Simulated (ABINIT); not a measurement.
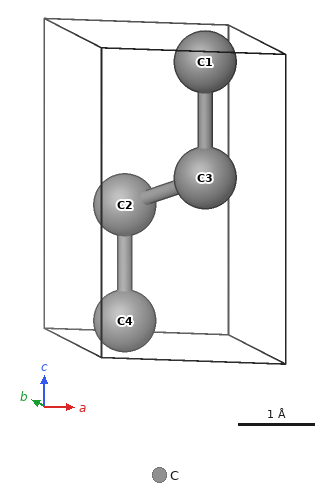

The structure (ball-and-stick view of the cell of the calculation, seen slightly off an axis; atoms are numbered from 1 in the order of the input).

**Run report: C, single-point calculation**

System: C (P6₃/mmc, 4 atoms in the cell).
Method: Kohn-Sham DFT of a periodic cell, LDA, PseudoDojo NC SR LDA v0.4.1 standard, no spin polarisation (ABINIT 10.8.3).

The structure derives from an entry of the Crystallography Open Database.

The input:
```
# Pseudopotentials
pp_dirpath "./"
pseudos "C.upf"

# Structure
acell 3*1.0 Angstrom
rprim
     2.4875265700     0.0000000000     0.0000000000
    -1.2437632800     2.1542612000     0.0000000000
     0.0000000000     0.0000000000     4.1425335800
ntypat 1
znucl 6
natom 4
typat 1 1 1 1
xred
     0.6666666700     0.3333333300     0.9371559400
     0.3333333300     0.6666666700     0.4371559400
     0.6666666700     0.3333333300     0.5628440600
     0.3333333300     0.6666666700     0.0628440600
chkprim 0
chksymtnons 0
tolsym 1.0e-6

# Plane-wave basis
ecut 41.0

# k points
kptopt 1
ngkpt 9 9 5
nshiftk 1
shiftk 0.0 0.0 0.0

# Exchange and correlation
ixc 7

# Bands and occupations
nband 12
occopt 3
tsmear 0.00183747

# SCF cycle
nstep 100
tolvrs 1.0e-10

# Output
iomode 3
prtwf 0
prtden 0
prteig 0
prtebands 0
```

Launch command:
```bash
abinit run.abi > log 2>&1
```

Output:
```
.Version 10.8.3 of ABINIT
 Symmetries : space group P6_3/m m c (#194); Bravais hP (primitive hexag.)
================================================================================
 Values of the parameters that define the memory need of the present run
     intxc =       0    ionmov =       0      iscf =       7    lmnmax =       4
     lnmax =       4     mgfft =      48  mpssoang =       2    mqgrid =    3001
     natom =       4  nloc_mem =       1    nspden =       1   nspinor =       1
    nsppol =       1      nsym =      24    n1xccc =    2501    ntypat =       1
    occopt =       3   xclevel =       1
       mpw =        1892          nfft =       43200          nkpt =          36
================================================================================
================================================================================

--------------------------------------------------------------------------------
------------- Echo of variables that govern the present computation ------------
--------------------------------------------------------------------------------
 -outvars: echo values of preprocessed input variables --------
            acell      1.8897261259E+00  1.8897261259E+00  1.8897261259E+00 Bohr
              amu      1.20110000E+01
          chkprim           0
      chksymtnons           0
             ecut      4.10000000E+01 Hartree
              ixc           7
         kptrlatt        9    0    0      0    9    0      0    0    5
          kptrlen      3.91412697E+01
            natom           4
            nband          12
            ngfft          30      30      48
             nkpt          36
            nstep         100
             nsym          24
           ntypat           1
           occopt           3
           prtden           0
        prtebands           0
           prteig           0
            prtwf           0
            rprim      2.4875265700E+00  0.0000000000E+00  0.0000000000E+00
                      -1.2437632800E+00  2.1542612000E+00  0.0000000000E+00
                       0.0000000000E+00  0.0000000000E+00  4.1425335800E+00
          spgroup         194
           tolsym      1.00000000E-06
           tolvrs      1.00000000E-10
           tsmear      1.83747000E-03 Hartree
            typat      1  1  1  1
           xangst      1.2437632867E+00  7.1808706667E-01  3.8821999511E+00
                       3.3333339644E-09  1.4361741333E+00  1.8109331611E+00
                       1.2437632867E+00  7.1808706667E-01  2.3316004189E+00
                       3.3333339644E-09  1.4361741333E+00  2.6033362885E-01
            xcart      2.3503719773E+00  1.3569878906E+00  7.3362946737E+00
                       6.2990882788E-09  2.7139757811E+00  3.4221677069E+00
                       2.3503719773E+00  1.3569878906E+00  4.4060862267E+00
                       6.2990882788E-09  2.7139757811E+00  4.9195925990E-01
             xred      6.6666666667E-01  3.3333333333E-01  9.3715594000E-01
                       3.3333333333E-01  6.6666666667E-01  4.3715594000E-01
                       6.6666666667E-01  3.3333333333E-01  5.6284406000E-01
                       3.3333333333E-01  6.6666666667E-01  6.2844060000E-02
            znucl        6.00000

================================================================================

 chkinp: Checking input parameters for consistency.

================================================================================
== DATASET  1 ==================================================================

--- !DatasetInfo
iteration_state: {dtset: 1, }
dimensions: {natom: 4, nkpt: 36, mband: 12, nsppol: 1, nspinor: 1, nspden: 1, mpw: 1892, }
cutoff_energies: {ecut:  41.0, pawecutdg:  -1.0, }
electrons: {nelect:   1.60000000E+01, charge:   0.00000000E+00, occopt:   3.00000000E+00, tsmear:   1.83747000E-03, }
meta: {optdriver: 0, ionmov: 0, optcell: 0, iscf: 7, paral_kgb: 0, }
...

 Exchange-correlation functional for the present dataset will be:
  LDA: Perdew-Wang 92 LSD fit to Ceperley-Alder data - ixc=7
  J.P.Perdew and Y.Wang, PRB 45, 13244 (1992)

 Real(R)+Recip(G) space primitive vectors, cartesian coordinates (Bohr,Bohr^-1):
 R(1)=  4.7007439  0.0000000  0.0000000  G(1)=  0.2127323  0.1228210  0.0000000
 R(2)= -2.3503720  4.0709637  0.0000000  G(2)=  0.0000000  0.2456421  0.0000000
 R(3)=  0.0000000  0.0000000  7.8282539  G(3)=  0.0000000  0.0000000  0.1277424
 Unit cell volume ucvol=  1.4980583E+02 bohr^3
 Angles (23,13,12)=  9.00000000E+01  9.00000000E+01  1.20000000E+02 degrees

 getcut: wavevector=  0.0000  0.0000  0.0000  ngfft=  30  30  48
         ecut(hartree)=     41.000   => boxcut(ratio)=   2.12725

--- Pseudopotential description ------------------------------------------------
- pspini: atom type   1  psp file is ./C.upf
12 -1012 1 -1 1234                            pspcod,pspxc,lmax,lloc,mmax
     nproj     2     2

   2.78465922E+02                                ecore*ucvol(ha*bohr**3)
--------------------------------------------------------------------------------

================================================================================

--- !BeginCycle
iteration_state: {dtset: 1, }
solver: {iscf: 7, nstep: 100, nline: 4, wfoptalg: 0, }
tolerances: {tolvrs: 1.00E-10, }
...

     iter   Etot(hartree)      deltaE(h)  residm     vres2
 ETOT  1  -24.090753568231    -2.409E+01 1.235E-01 1.311E+02
 ETOT  2  -24.125082658856    -3.433E-02 7.575E-03 5.278E-01
 ETOT  3  -24.125147978845    -6.532E-05 2.663E-03 1.842E-02
 ETOT  4  -24.125149276410    -1.298E-06 1.397E-03 5.273E-05
 ETOT  5  -24.125149279221    -2.812E-09 8.867E-04 1.162E-07
 ETOT  6  -24.125149279234    -1.273E-11 4.561E-04 5.112E-10
 ETOT  7  -24.125149279234    -6.040E-14 4.403E-04 2.207E-12

 At SCF step    7       vres2   =  2.21E-12 < tolvrs=  1.00E-10 =>converged.

 Cartesian components of stress tensor (hartree/bohr^3)
  sigma(1 1)=  7.21115272E-06  sigma(3 2)=  0.00000000E+00
  sigma(2 2)=  7.21117818E-06  sigma(3 1)=  0.00000000E+00
  sigma(3 3)=  7.32983610E-06  sigma(2 1)= -2.88163245E-11

--- !ResultsGS
iteration_state: {dtset: 1, }
comment   : Summary of ground state results
lattice_vectors:
- [  4.7007439,   0.0000000,   0.0000000, ]
- [ -2.3503720,   4.0709637,   0.0000000, ]
- [  0.0000000,   0.0000000,   7.8282539, ]
lattice_lengths: [   4.70074,    4.70074,    7.82825, ]
lattice_angles: [ 90.000,  90.000, 120.000, ] # degrees, (23, 13, 12)
lattice_volume:   1.4980583E+02
convergence: {deltae: -6.040E-14, res2:  2.207E-12, residm:  4.403E-04, diffor: null, }
etotal    :  -2.41251493E+01
entropy   :   0.00000000E+00
fermie    :   4.38293538E-01
cartesian_stress_tensor: # hartree/bohr^3
- [  7.21115272E-06,  -2.88163245E-11,   0.00000000E+00, ]
- [ -2.88163245E-11,   7.21117818E-06,   0.00000000E+00, ]
- [  0.00000000E+00,   0.00000000E+00,   7.32983610E-06, ]
pressure_GPa:  -2.1332E-01
xred      :
- [  6.6667E-01,   3.3333E-01,   9.3716E-01,  C]
- [  3.3333E-01,   6.6667E-01,   4.3716E-01,  C]
- [  6.6667E-01,   3.3333E-01,   5.6284E-01,  C]
- [  3.3333E-01,   6.6667E-01,   6.2844E-02,  C]
cartesian_forces: # hartree/bohr
- [  1.19145015E-26,  -1.49747069E-25,   1.19831662E-06, ]
- [  2.65785033E-26,   2.01602945E-25,   1.19831662E-06, ]
- [ -1.74135021E-26,   6.87884067E-27,  -1.19831662E-06, ]
- [ -2.10795026E-26,  -5.87347161E-26,  -1.19831662E-06, ]
force_length_stats: {min:   1.19831662E-06, max:   1.19831662E-06, mean:   1.19831662E-06, }
...

 Integrated electronic density in atomic spheres:
 ------------------------------------------------
 Atom  Sphere_radius  Integrated_density
    1        2.00000          4.75004401
    2        2.00000          4.75004401
    3        2.00000          4.75004401
    4        2.00000          4.75004401
================================================================================

 ----iterations are completed or convergence reached----

 Mean square residual over all n,k,spin=   38.178E-07; max=  44.028E-05
 reduced coordinates (array xred) for    4 atoms
       0.666666666667      0.333333333333      0.937155940000
       0.333333333333      0.666666666667      0.437155940000
       0.666666666667      0.333333333333      0.562844060000
       0.333333333333      0.666666666667      0.062844060000
 rms dE/dt=  5.4160E-06; max dE/dt=  9.3807E-06; dE/dt below (all hartree)
    1      -0.000000000000      0.000000000000     -0.000009380727
    2      -0.000000000000     -0.000000000000     -0.000009380727
    3       0.000000000000     -0.000000000000      0.000009380727
    4       0.000000000000      0.000000000000      0.000009380727

 cartesian coordinates (angstrom) at end:
    1      1.24376328666667     0.71808706666667     3.88219995114647
    2      0.00000000333333     1.43617413333333     1.81093316114647
    3      1.24376328666667     0.71808706666667     2.33160041885353
    4      0.00000000333333     1.43617413333333     0.26033362885354

 cartesian forces (hartree/bohr) at end:
    1      0.00000000000000    -0.00000000000000     0.00000119831662
    2      0.00000000000000     0.00000000000000     0.00000119831662
    3     -0.00000000000000     0.00000000000000    -0.00000119831662
    4     -0.00000000000000    -0.00000000000000    -0.00000119831662
 frms,max,avg= 6.9184842E-07 1.1983166E-06   0.000E+00  0.000E+00  0.000E+00 h/b

 cartesian forces (eV/Angstrom) at end:
    1      0.00000000000000    -0.00000000000000     0.00006161991814
    2      0.00000000000000     0.00000000000000     0.00006161991814
    3     -0.00000000000000     0.00000000000000    -0.00006161991814
    4     -0.00000000000000    -0.00000000000000    -0.00006161991814
 frms,max,avg= 3.5576276E-05 6.1619918E-05   0.000E+00  0.000E+00  0.000E+00 e/A
 length scales=  1.889726125908  1.889726125908  1.889726125908 bohr
              =  1.000000000000  1.000000000000  1.000000000000 angstroms
 Fermi (or HOMO) energy (hartree) =   0.43829   Average Vxc (hartree)=  -0.50795
 Eigenvalues (hartree) for nkpt=  36  k points:
 kpt#   1, nband= 12, wtk=  0.00247, kpt=  0.0000  0.0000  0.0000 (reduced coord)
  -0.41525   -0.20371   -0.12146    0.27618    0.27618    0.37285    0.39192    0.39192
   0.57500    0.57500    0.58890    0.70798
      occupation numbers for kpt#   1
   2.00000    2.00000    2.00000    2.00000    2.00000    2.00000    2.00000    2.00000
   0.00000    0.00000    0.00000    0.00000
 prteigrs : prtvol=0 or 1, do not print more k-points.

--- !EnergyTerms
iteration_state     : {dtset: 1, }
comment             : Components of total free energy in Hartree
kinetic             :  1.71935866557360E+01
hartree             :  1.92395572549386E+00
xc                  : -8.70475012646557E+00
Ewald energy        : -2.57267215530200E+01
psp_core            :  1.85884564256459E+00
local_psp           : -9.34129360846219E+00
non_local_psp       : -1.32877201508092E+00
internal            : -2.41251492792343E+01
'-kT*entropy'       : -3.91268936623213E-15
total_energy        : -2.41251492792343E+01
total_energy_eV     : -6.56478755279193E+02
band_energy         :  7.68673473565306E-01
...

 Cartesian components of stress tensor (hartree/bohr^3)
  sigma(1 1)=  7.21115272E-06  sigma(3 2)=  0.00000000E+00
  sigma(2 2)=  7.21117818E-06  sigma(3 1)=  0.00000000E+00
  sigma(3 3)=  7.32983610E-06  sigma(2 1)= -2.88163245E-11

-Cartesian components of stress tensor (GPa)         [Pressure= -2.1332E-01 GPa]
- sigma(1 1)=  2.12159438E-01  sigma(3 2)=  0.00000000E+00
- sigma(2 2)=  2.12160187E-01  sigma(3 1)=  0.00000000E+00
- sigma(3 3)=  2.15651223E-01  sigma(2 1)= -8.47805537E-07

== END DATASET(S) ==============================================================
================================================================================

 -outvars: echo values of variables after computation  --------
            acell      1.8897261259E+00  1.8897261259E+00  1.8897261259E+00 Bohr
           etotal     -2.4125149279E+01
            fcart      1.1914501462E-26 -1.4974706920E-25  1.1983166200E-06
                       2.6578503260E-26  2.0160294465E-25  1.1983166200E-06
                      -1.7413502136E-26  6.8788406736E-27 -1.1983166200E-06
                      -2.1079502586E-26 -5.8734716127E-26 -1.1983166200E-06
            rprim      2.4875265700E+00  0.0000000000E+00  0.0000000000E+00
                      -1.2437632800E+00  2.1542612000E+00  0.0000000000E+00
                       0.0000000000E+00  0.0000000000E+00  4.1425335800E+00
           strten      7.2111527220E-06  7.2111781815E-06  7.3298361019E-06
                       0.0000000000E+00  0.0000000000E+00 -2.8816324486E-11
           xangst      1.2437632867E+00  7.1808706667E-01  3.8821999511E+00
                       3.3333339644E-09  1.4361741333E+00  1.8109331611E+00
                       1.2437632867E+00  7.1808706667E-01  2.3316004189E+00
                       3.3333339644E-09  1.4361741333E+00  2.6033362885E-01
             xred      6.6666666667E-01  3.3333333333E-01  9.3715594000E-01
                       3.3333333333E-01  6.6666666667E-01  4.3715594000E-01
                       6.6666666667E-01  3.3333333333E-01  5.6284406000E-01
                       3.3333333333E-01  6.6666666667E-01  6.2844060000E-02
 Calculation completed.
```

Results in brief:

```csv
quantity,value
outcome,converged
space group (tolerance 0.01 Å),P6₃/mmc (194)
electrons treated,16
free energy,−656.4788 eV
Fermi energy,11.927 eV
gap on the k-point mesh,3.07 eV
pressure,−0.21 GPa
largest force (length of the vector),under 0.001 eV/Å
hardware,"1 thread of Arm Neoverse V2, 24 GiB of memory available, shared host"
wall time,13 s
peak memory,0.07 GiB
```
